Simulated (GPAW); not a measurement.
# Dielectric function and optical constants of CaF2 (Fluorite)

Aim: the dielectric function of CaF2 (Fluorite), and the optical constants that follow from it.

Calculated with GPAW 26.7.0; DFT, LDA, plane-wave PAW (GPAW data sets), scalar-relativistic, RPA, optical limit.

### 1. Set-up

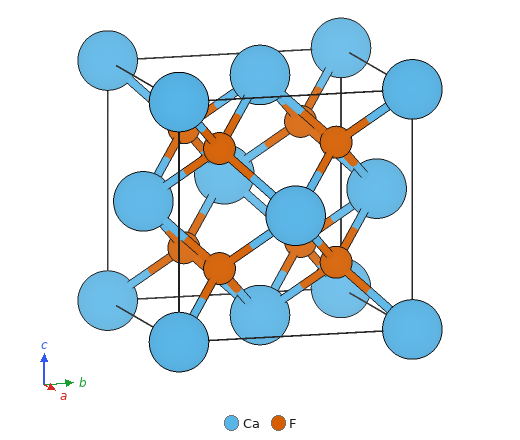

The cell as given, slightly off an axis (calcium blue, fluorine orange). This picture shows the conventional cell, with its axes. Some periodic images of atoms are drawn too.

Structure file:

```xyz
3
Lattice="0.0000 2.7310 2.7310 2.7310 0.0000 2.7310 2.7310 2.7310 0.0000" Properties=species:S:1:pos:R:3 pbc="T T T"
Ca    0.0000    0.0000    0.0000
F     4.0965    4.0965    4.0965
F     1.3655    1.3655    1.3655
```

### 2. Bands for the response

The response needs many more empty bands than the density does.

This step: DFT, LDA, plane-wave PAW (GPAW data sets), scalar-relativistic, bands at fixed density (GPAW 26.7.0).

Contents of nscf.py:

```python
from ase.dft.bandgap import bandgap
from gpaw import GPAW, FermiDirac

calc = GPAW('gs.gpw').fixed_density(kpts={'size': (10, 10, 10), 'gamma': True}, nbands=50, convergence={'bands': 44},
                                    occupations=FermiDirac(0.001), txt='nscf.txt')
print('gap (eV)', bandgap(calc, output=None)[0])
print('direct gap (eV)', bandgap(calc, direct=True, output=None)[0])
print('top band over the Fermi level (eV)', min(calc.get_eigenvalues(kpt=k)[43] for k in range(len(calc.get_ibz_k_points()))) - calc.get_fermi_level())
calc.write('full.gpw', mode='all')
```

Launch:

```
$ OMP_NUM_THREADS=1 python nscf.py
```

Numbers of over 12 decimals in the logs are rounded to 6 here.

The program printed:

```text
Diagonalizing LCAO Hamiltonian
Converting LCAO to pw mode
convergence criteria:
- Maximum integral of absolute [eigenst]ate change: 4e-08 eV^2 / valence electron
maximum number of iterations: 150

SCF iterations
|iter     |      energy | eigst |  dens |
|iter:   1||             | +3.68 |       |
|iter:   2||             | +2.32 |       |
|iter:   3||             | +1.27 |       |
|iter:   4||             | -0.16 |       |
|iter:   5||             | -1.33 |       |
|iter:   6||             | -2.59 |       |
|iter:   7||             | -3.54 |       |
|iter:   8||             | -4.78 |       |
|iter:   9||             | -5.74 |       |
|iter:  10||             | -6.84 |       |
|iter:  11||             | -7.52c|       |
SCF steps: 11
  __  _  _
 | _ |_)|_||  |
 |__||  | ||/\| - 26.7.0

Versions:
  Python: 3.12.14
  ASE:    3.29.0
  Numpy:  2.5.5
  Scipy:  1.18.1
  Libxc:  7.0.0

Input parameters:
  mode=PW(ecut=500.0),
  convergence={'bands': 44},
  gpts=array([20, 20, 20]),
  kpts=MonkhorstPack(size=(10, 10, 10), gamma=True),
  maxiter=150,
  nbands=50,
  occupations=Occupations(name='fermi-dirac', width=0.001, fixmagmom=False),
  parallel={},
  xc=XC(name='LDA')

--- standard output ---
gap (eV) 6.903771
direct gap (eV) 7.152018
top band over the Fermi level (eV) 41.157246
```

Wall time 43 s (1 thread of Arm Neoverse V1, shared host); peak memory 0.18 GiB.

This step gave:

```
gap on the k-mesh      : 6.904 eV
direct gap on the mesh : 7.152 eV
```

### 3. Dielectric function, RPA

Transitions between filled and empty bands, summed over the zone, give the optical response, so mesh, band count and broadening shape it.

The induced potential is part of this response.

This step: DFT, LDA, plane-wave PAW (GPAW data sets), scalar-relativistic, RPA, optical limit (GPAW 26.7.0).

Contents of df.py:

```python
from gpaw.response.df import DielectricFunction

df = DielectricFunction('full.gpw', frequencies={'type': 'nonlinear', 'domega0': 0.03, 'omega2': 8},
                        ecut=50,
                        eta=0.15,
                        nbands=44,
                        txt='df.txt')
for direction in ['x']:
    df.get_dielectric_function(xc='RPA', direction=direction, filename=f'df_{direction}.csv')
```

Launch:

```
$ OMP_NUM_THREADS=1 python df.py
```

The program printed:

```text
Using integrator: PointIntegrator
NonLinearFrequencyDescriptor(from 0.000 to 82.780 eV, 523 points)
Nonperiodic BCs:  [False False False]
Using integrator: PointIntegrator
NonLinearFrequencyDescriptor(from 0.000 to 82.780 eV, 523 points)
Nonperiodic BCs:  [False False False]

Calculating chi0 body with:
    Ground state adapter containing:
    Number of spins: 1
    Number of kpoints: 1000
    Number of irreducible kpoints: 47
    Number of completely occupied states: 12
    Number of partially occupied states: 12

    Linear response parametrization:
    q_c: [0.0, 0.0, 0.0]
    Number of frequency points: 523
    Planewave cutoff: 50.0
    Number of bands: 44
    Number of planewaves: 27
    Broadening (eta): 0.15

Integrating chi0 body.

Symmetries of q_c:
    Direct symmetries (Uq -> q): 48
    Indirect symmetries (TUq -> q): 0
In total 48 allowed symmetries.

47 groups of equivalent kpoints. 95.3% reduction.

Integral kind: spectral function

Calculating chi0 optical extensions with:
    Ground state adapter containing:
    Number of spins: 1
    Number of kpoints: 1000
    Number of irreducible kpoints: 47
    Number of completely occupied states: 12
    Number of partially occupied states: 12

    Linear response parametrization:
    Number of frequency points: 523
    Planewave cutoff: 50.0
    Number of bands: 44
    Number of planewaves: 27
    Broadening (eta): 0.15
Integrating chi0 head and wings.

Symmetries of q_c:
    Direct symmetries (Uq -> q): 48
    Indirect symmetries (TUq -> q): 0
In total 48 allowed symmetries.

47 groups of equivalent kpoints. 95.3% reduction.

Integral kind: spectral function wings
```

Elapsed: 8.2 s, on 1 thread; peak memory 0.21 GiB.

Numbers from this step:

```
electronic dielectric constant ε∞, mean over x, y and z (by symmetry where fewer were run) : 2.260
main peak of Im epsilon, first axis                                                        : 10.10 eV
```

Values under the direct gap are tails of Lorentzian lines. The Im ε, E ∥ x by photon energy; read off at these points:

```tsv
photon energy (eV)	Im ε, E ∥ x
0	0
1	0.00244
2	0.00517
3	0.00857
4	0.0133
5	0.0210
6	0.0365
7	0.112
8	0.617
9	0.911
10	4.21
11	2.98
12	2.06
13	0.813
```

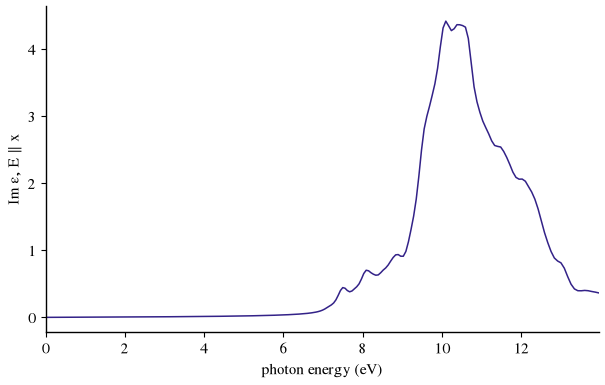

Im ε, E ∥ x against photon energy.

Table of Re ε, E ∥ x by photon energy:

```tsv
photon energy (eV)	Re ε, E ∥ x
0	2.26
1	2.27
2	2.29
3	2.34
4	2.41
5	2.52
6	2.71
7	3.08
8	3.48
9	4.02
10	3.63
11	0.467
12	0.197
13	0.0937
```

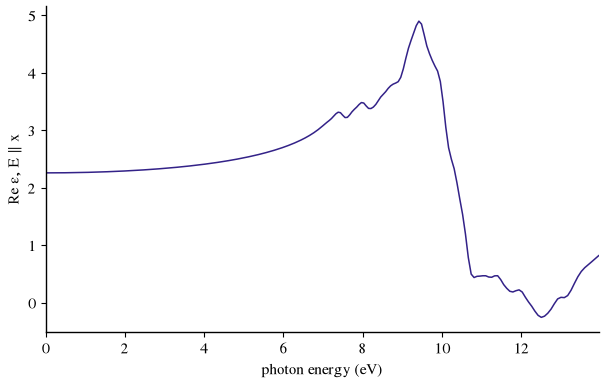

Re ε, E ∥ x, plotted against photon energy.

Table of refractive index n and extinction k by photon energy:

```tsv
photon energy (eV)	n	k
0	1.50	0
1	1.51	8.1e-4
2	1.51	0.00171
3	1.53	0.00280
4	1.55	0.00429
5	1.59	0.00662
6	1.65	0.0111
7	1.76	0.0319
8	1.87	0.165
9	2.02	0.226
10	2.14	0.982
11	1.32	1.13
12	1.06	0.968
13	0.675	0.602
```

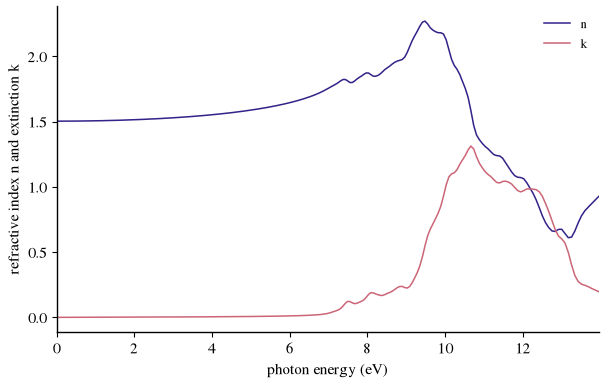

Refractive index n and extinction k against photon energy.

Values under the direct gap are tails of Lorentzian lines. The Im ε, E ∥ x by photon energy; read off at these points:

```tsv
photon energy (eV)	without local fields	with local fields
0	0	0
1	0.00261	0.00244
2	0.00553	0.00517
3	0.00916	0.00857
4	0.0142	0.0133
5	0.0224	0.0210
6	0.0386	0.0365
7	0.116	0.112
8	0.630	0.617
9	0.993	0.911
10	4.51	4.21
11	3.02	2.98
12	2.17	2.06
13	0.818	0.813
```

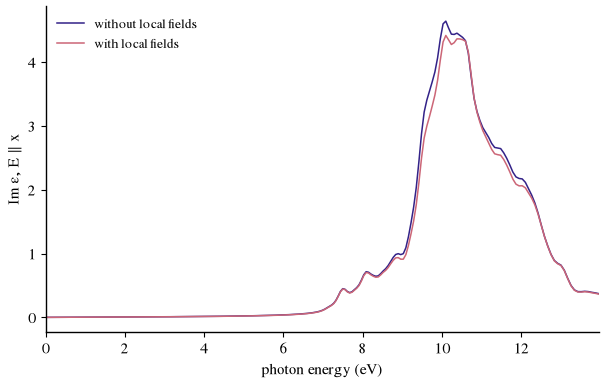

Im ε, E ∥ x, plotted against photon energy.

The reflectivity at normal incidence, E ∥ x has structure finer than the step of the table below, so its rows give means over 0.5 eV, whole bins alone (the curve runs from 0 to 14.0 eV). Peaks (eV: height): 10.66: 24.6, 12.50: 22.6.

Reflectivity at normal incidence, E ∥ x against photon energy; means over each step:

```tsv
photon energy (eV)	reflectivity at normal incidence, E ∥ x (%)
0.5	4.05
1.0	4.08
1.5	4.12
2.0	4.19
2.5	4.27
3.0	4.38
3.5	4.52
4.0	4.69
4.5	4.90
5.0	5.17
5.5	5.51
6.0	5.96
6.5	6.58
7.0	7.55
7.5	8.47
8.0	9.26
8.5	10.1
9.0	12.3
9.5	17.0
10.0	20.5
10.5	23.0
11.0	21.0
11.5	18.9
12.0	18.7
12.5	21.6
13.0	15.4
13.5	4.75
```

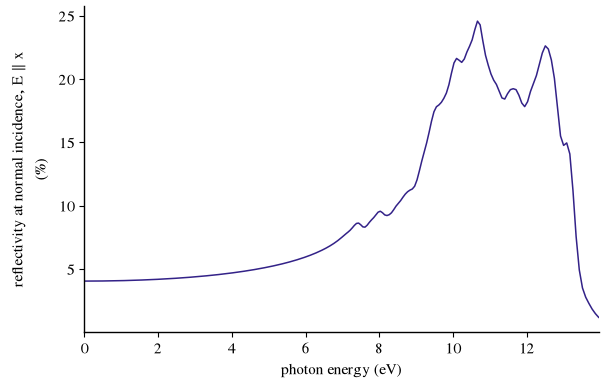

Reflectivity at normal incidence, E ∥ x, plotted against photon energy.

Optical constants at common wavelengths, from n + ik = √ε:

```tsv
wavelength (nm)	n	k	R (%)	1/α
1064	1.51	0.001	4.1	89 µm
532	1.52	0.002	4.2	21 µm
450	1.52	0.003	4.3	14 µm
405	1.53	0.003	4.4	11 µm
365	1.54	0.003	4.5	8.7 µm
308	1.55	0.004	4.7	5.6 µm
248	1.59	0.007	5.2	3.0 µm
```

Below the direct gap, k and the depth come from the tails of the Lorentzian lines, not from transitions.

### 4. Summary of results

```
electronic dielectric constant ε∞, mean over x, y and z (by symmetry where fewer were run) (RPA) : 2.26
main peak of Im epsilon, first axis                                                              : 10.1 eV
```

**Reading.** At this level (LDA, RPA) CaF2 has ε∞ = 2.26 and n = 1.51 at 1550 nm, and Im ε peaks at 10.1 eV. On the mesh the gap is 6.90 eV and the least direct gap 7.15 eV, so on this mesh the band edges lie at different points. Local fields change the static value along x from 2.38 to 2.26 (-5 %). Excitons and phonon-assisted transitions are missing; LDA gaps are as a rule too small, which pulls the onset down and ε∞ up. The sum runs over mesh points, so small or evenly spaced maxima can still be ripples of the mesh. In this version of GPAW the matrix elements of the optical limit are incomplete, which can lower ε − 1 by up to a tenth where first-row anions or d states rule, and shift it by more in d metals.

[Machine, clock and banner lines and Python warnings are left out of the logs.]

[Logs are printed without paths, hosts, clocks, repeated set-up lines and the standing remarks that a program may print on its own settings, such as how far it seeks lower states.]

[Hosts, paths, dates, database ids (printed as entryN), source tags and the programs' standing remarks are cut or masked in the printed files.]
